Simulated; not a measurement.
# Li_Ca in CaO (Fm-3m), charge 0, part 2 of 2

How does the lattice of CaO (Fm-3m) respond to Li_Ca at charge 0, and which states lie at the filling edge? The model is a cell of 54 host atoms with 1 Ca taken out and 1 Li put in.

Plane-wave PAW DFT, r2SCAN; relaxation and single points of a defect supercell.

So far: The structure; Relaxing the atoms, r2SCAN.

**3. Single point on the relaxed structure**

Level of this step: plane-wave PAW DFT, r2SCAN; single point of a neutral defect supercell on the structure relaxed with r2SCAN; PAW set soft_1.

The relaxed structure is kept and the sampling changed to a 2×2×2 shifted mesh. This run also reports how far each state near the gap is spread, and the spin density at the nuclei.

The sampling is now a 2×2×2 shifted mesh.

Input file q0_M1.point/input.yaml:

```yaml
crystal:
  checkpoint: "../q0_M1.relax.run"
  host: checkpoint
basis:
  ecutwfc: 500
  xc_grid: 2
hamiltonian:
  xc: r2scan
  pseudopotentials: { kind: paw, paw: { folder: soft_1 } }
kpoints:
  mp_grid: { grid: [2, 2, 2], shift: [0.5, 0.5, 0.5] }
magnetization:
  spin_polarized: true
  initial_magnetization: 1
  spin_locking: { lock_magnetization: hard }
scf:
  occupations: { method: fermi_dirac, width: 0.01 }
  max_iter: 60
output:
  forces: true
  eigenvalues: true
  charged_corrections:
    epsilon: 3.85
    static_epsilon: 16.67
    defect_position: [0.666667, 0.666667, 0.333333]
  eigenstates: { localisation: true }
  populations: true
  efg: {}
checkpoint:
  read: "../q0_M1.relax.run"
  write: "../q0_M1.point.run"
  compress: false
  write_wavefunctions: false
  write_every: 100000
```

Run with:

```bash
$ dft run input.yaml --threads 4 --pin off --max-ram 15073MiB --backend cpu --events-out ev --progress --plain --runs-dir out
```

Numbers of over 12 decimals in the logs are rounded to 6 here.

What it wrote:

```text
[...]
crystal.checkpoint: the structure is that of <dir>, a `relax` run, at its step 9: its result, under r2scan at a charge of 0 e; 54 atoms read, 0 with a starting moment; crystal.structure_sha256 for this input is
[...]
Crystal: 54 atoms, lattice volume = 744.345 Å³
Basis set: ecut = 500 eV, 18883 PW (Γ), exchange–correlation on 150×150×150 points (8 copies of the dense FFT grid, shifted against one another)
Bands: 267, of which v1, the nominal top of the filled ones, is band 213 counted from 1 (212 counted from 0)
Symmetry: 1 space group operations
[...]
k-points: 4 of 8 (time reversal used)
[...]
Stability of the state it starts from, as read at its close in the collinear treatment: not read, because the mixer in use, unlike msr1, does not test its closes by its own steps (another_mixer); its run was given moments
Starting moments: Σ|m| = 1 μB on 54 of 54 sites; this step starts from the density that it was given
[...]
SCF iter   1: F=—  HF=-63019.224931 eV  |F-HF|=—  |Δ(HF+E_count)|=         —  Δρ=2.45e-3 (↑3.72e-4 ↓2.45e-3)  dr2=1.98e-2  dr2_τ=2.89e-4  dr2_m=1.01e-2  M=1.000 μB ∫|m|=1.222 μB  β_m=1.20  ethr=4.41e-6  ⟨swp⟩=16.5  Hψ=22444  notcnv=0  defer=50
[...]
spin=Collinear: Kerker preconditioning applied to the charge; magnetization (m = ρ↑ − ρ↓) channel mixes plain (no charge-response kernel on spin).
SCF iter   2: F=—  HF=-63019.230602 eV  |F-HF|=—  |Δ(HF+E_count)|=   5.67e-3  Δρ=1.22e-3 (↑8.95e-4 ↓1.22e-3)  dr2=1.37e-2  dr2_τ=8.25e-5  dr2_m=2.35e-4  M=1.000 μB ∫|m|=1.219 μB  β_m=1.20  ethr=4.41e-6  ⟨swp⟩=3.1  Hψ=3663  notcnv=0  defer=252  κ⁻¹=1.0e0(r=1)
[...]
SCF iter  11: F=-63019.234932 eV  HF=-63019.234932 eV  |F-HF|=2.51e-8  |Δ(HF+E_count)|=   1.02e-7  Δρ=1.13e-6 (↑1.08e-6 ↓1.13e-6)  dr2=1.57e-8  dr2_τ=6.54e-10  dr2_m=2.93e-10  M=1.000 μB ∫|m|=1.216 μB  ethr=1.60e-11  ⟨swp⟩=3.0  Hψ=4496  notcnv=0
SCF 1 converged in 11 iterations: F = -63019.234932 eV  dr2 = 1.57e-8
[...]
this state was not tested for a lower state beside it, because the mixer in use, unlike msr1, does not test its closes by its own steps (another_mixer; see scf.mixing.algorithm and scf.lower_state_search)
SCF converged after 11 iterations
Magnetization: 1.0000 μB (213.0000 up, 212.0000 down)
Absolute magnetization: 1.2165 μB (∫|ρ↑−ρ↓|, with the PAW one-centre terms)
[...]
Per-site moments (μB) at R_I (Å): [(-0.00141585, 0.969322), (0.040451, 0.988773), (-0.00108365, 0.988289), [... 51 left out ...]
Free energy (F): -63019.234932 eV
[...]
Internal energy: -63019.229895 eV  (E = F + TS)
E sigma→0 (E₀):  -63019.232413 eV
Entropy (-TS):   -0.005037 eV (-0.093 meV/atom)
Fermi energy:    6.998425 (↑ 9.339444, ↓ 6.993421) eV
[...]
--- Forces (eV/Å), atoms counted from 1 ---
  atom   1  Ca     0.01256043     0.01367685     0.01463375
  atom   2  O     -0.00586808    -0.00536587     0.00714337
  [... 18 atoms left out ...]
  atom  21  Ca     0.00801264    -0.01396138     0.00011183
  [... 6 atoms left out ...]
  atom  28  O      0.00987794     0.01068703    -0.01168436
  [... 3 atoms left out ...]
  atom  32  O      0.01011995     0.02299634     0.01256601
  atom  33  Ca    -0.00316230    -0.02503918     0.00384942
  atom  34  O     -0.02185985    -0.00979280    -0.01208172
  [... 9 atoms left out ...]
  atom  44  O      0.01936200     0.00978955     0.01516896
  atom  45  Ca    -0.02481602    -0.00167301     0.00293631
  atom  46  O     -0.01022753    -0.02258293    -0.01451084
  [... 3 atoms left out ...]
  atom  50  O     -0.01047604    -0.00913623     0.01268763
  atom  51  Li     0.00021160    -0.00027517     0.00087487
  [... 3 atoms left out ...]
  max |Σ_I F_I| component: 3.57e-2 eV/Å
--- PAW observables at the nuclei: V_zz in 10²¹ V/m², potentials from the cell's mean, atoms counted from 1 ---
  [... 40 lines on atoms farther from the defect left out ...]
  atom  21  Ca V_zz =    -0.208856   η = 0.5685   by run symmetry: allowed
            electrostatic potential = -2216.437096 V   contact ρ = 41613.989788 e/Å³   contact ρ_s (e/Å³): all electrons -0.042283, valence -0.043408
  [... 12 lines on atoms farther from the defect left out ...]
  atom  28  O  V_zz =    +1.506898   η = 0.4748   by run symmetry: allowed
[...]
atom  32  O  V_zz =    +1.565207   η = 0.4772   by run symmetry: allowed
[...]
atom  33  Ca V_zz =    -0.194330   η = 0.8461   by run symmetry: allowed
[...]
atom  34  O  V_zz =    +1.423392   η = 0.5233   by run symmetry: allowed
[...]
atom  44  O  V_zz =    +1.644001   η = 0.4720   by run symmetry: allowed
[...]
atom  45  Ca V_zz =    -0.222956   η = 0.3069   by run symmetry: allowed
[...]
atom  46  O  V_zz =    +1.523636   η = 0.5126   by run symmetry: allowed
[...]
atom  50  O  V_zz =    +1.461900   η = 0.5126   by run symmetry: allowed
[...]
atom  51  Li V_zz =    +0.005491   η = 0.2808   by run symmetry: allowed
[...]
--- Band table (eV; the first three rows and the last of 8) ---
[...]
[... further k-points left out ...]
--- Löwdin populations: 54 sites ---
  site symbol       q [e]    m [muB]
     0     Ca      8.3351    -0.0020
     1      O      7.3459     0.0426
  [... 18 atoms left out ...]
    20     Ca      8.3316    -0.0017
  [... 6 atoms left out ...]
    27      O      7.3254     0.0644
  [... 3 atoms left out ...]
    31      O      7.3237     0.0679
    32     Ca      8.3315    -0.0018
    33      O      7.3275     0.0608
  [... 9 atoms left out ...]
    43      O      7.3208     0.0740
    44     Ca      8.3314    -0.0018
    45      O      7.3240     0.0674
  [... 3 atoms left out ...]
    49      O      7.3260     0.0630
    50     Li      2.3247    -0.0044
  [... 3 atoms left out ...]
  spilling = 0.018093 (of n_electrons = 425.000000)
```

It took 3.4 min on 4 threads of Intel Xeon Platinum 8259CL at 2.50GHz (Skylake/Cascade Lake), shared host; peak memory 5.3 GiB.

Under r2SCAN at a 2×2×2 shifted mesh the largest force component on this structure is 0.03 eV/Å.

From eigenstates.tsv, first k-point; energies on the run's zero. The participation number counts the atoms that a state is spread over, of 54; bands count from 0.

```
spin  band  energy (eV)  occupation  participation  largest share on  share
down   205        6.766        1.00           22.7               O34   0.09
down   206        6.766        1.00           22.8               O50   0.08
down   207        6.798        1.00           21.5               O44   0.06
down   208        6.836        1.00           13.0               O28   0.17
down   209        6.838        1.00           12.9               O32   0.14
down   210        6.904        1.00           29.7               O44   0.05
down   211        7.087        0.00           27.2               O28   0.06
down   212        7.089        0.00           26.8               O44   0.06
down   213       11.930        0.00           44.0               Ca5   0.03
down   214       11.932        0.00           43.7               Ca3   0.03
down   215       11.933        0.00           44.0               Ca9   0.03
  up   207        6.694        1.00           21.9               O44   0.08
  up   208        6.718        1.00           13.4               O44   0.17
  up   209        6.721        1.00           13.3               O50   0.16
  up   210        6.867        1.00           30.5               O46   0.04
  up   211        6.983        1.00           29.5               O44   0.04
  up   212        6.984        1.00           29.5               O50   0.04
  up   213       11.931        0.00           44.0               Ca5   0.03
  up   214       11.933        0.00           43.7               Ca3   0.03
  up   215       11.934        0.00           44.0               Ca9   0.03
  up   216       12.421        0.00           42.9               Ca1   0.04
  up   217       12.425        0.00           42.6               Ca1   0.04
```

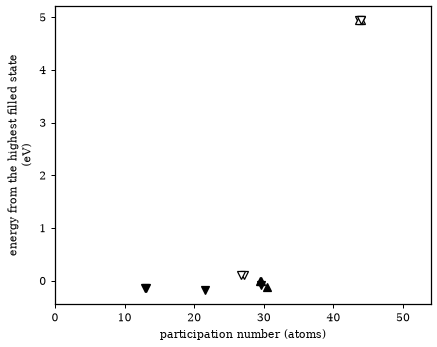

States next to the filling edge at the first k-point: energy against spread. Filled marks are occupied, open marks empty; triangles up and down are the spins.

Löwdin populations of the atoms near the centre, and their excess over far atoms of the same element, which can also hold differences between inequivalent host sites (the log counts sites from 0):

```
atom  distance from the centre (Å)  electrons  excess
Li51                          0.06      2.325       -
 O34                          2.43      7.327  -0.019
 O28                          2.44      7.325  -0.021
 O50                          2.44      7.326  -0.020
 O32                          2.44      7.324  -0.023
 O46                          2.45      7.324  -0.023
 O44                          2.47      7.321  -0.026
Ca33                          3.35      8.332  -0.004
```

The largest moments in the atoms' spheres: O44 0.07, O6 0.07, O32 0.06, O46 0.06, O28 0.06, O50 0.06 μB.

Isotropic hyperfine couplings from the contact spin densities (Fermi contact term with core polarisation, no dipolar part), the largest:

```
atom  isotope  distance from the centre (Å)  contact spin density (e/Å³)  A (MHz)
  O6      17O                          7.18                       0.0637     -5.7
 O44      17O                          2.47                       0.0630     -5.7
 O32      17O                          2.44                       0.0580     -5.2
 O46      17O                          2.45                       0.0574     -5.2
 O28      17O                          2.44                       0.0548     -4.9
 O50      17O                          2.44                       0.0535     -4.8
 O34      17O                          2.43                       0.0519     -4.7
  O2      17O                          5.36                       0.0369     -3.3
 O48      17O                          5.36                       0.0350     -3.1
 O12      17O                          5.36                       0.0348     -3.1
```

From the caveats of place-levels on the r2SCAN run of this state at a 2×2×2 shifted mesh, each cut to its opening words:

- charge 0 (1 μB): its alignment with the host at atomic sites is doubtful: the cell is too small to show whether the defect's potential has decayed: take a larger one
- charge 0 (1 μB): flagged: stability check not made

**4. Outcome**

- charge: 0
- total moment: 1.00 μB, locked in the input
- energy gained in the first finished relaxation of this state as set up: 0.80 eV, from the randomly displaced start
- largest displacement from the ideal sites: 0.07 Å
- neighbours of Li51: O 2.36, O 2.44, O 2.44, O 2.45, O 2.46, O 2.53 Å
- move of Li51 off its site: 0.07 Å
- states at the filling edge: filled in part
- largest moment in an atom's sphere: 0.07 μB on O44; 3 others come within a tenth of that

What this shows: At charge 0 the cell relaxes by 0.80 eV from its start (a figure that depends in part on that start) in its first finished relaxation; after the last one (r2SCAN) atoms stand up to 0.07 Å from the ideal sites. place-levels (r2SCAN) holds charge 0 at 1 μB, and puts (+1/0) at 0.00 eV (with band filling) and (0/−1) at 0.04 eV above the valence top, with a gap of 4.20 eV. The energy fell by 0.804 eV from the randomly displaced start; against the sites as typed, O44 ends farthest off, by 0.07 Å, once the mean shift is taken out. Under r2SCAN at a 2×2×2 shifted mesh, some levels at the filling edge are filled in part, under a smearing of 0.01 eV. Under r2SCAN the spin or a carrier reads as spread out; as far as it is, those hyperfine couplings shrink as the cell grows and aren't those of a centre alone. What this leaves open: r2SCAN makes the gap too small and tends to spread out bound carriers.

[Logs are printed without paths, hosts, clocks, repeated set-up lines and the standing remarks that a program may print on its own settings, such as how far it seeks lower states.]

[Hosts, paths, dates, database ids (printed as entryN), source tags and the programs' standing remarks are cut or masked in the printed files.]

[A defect's name tells the site on which it was built; relaxed atoms can leave that site.]

[For some hosts the program warned that the k-mesh of the response run may be too coarse for force constants and the static dielectric constant; such warnings are not shown here.]
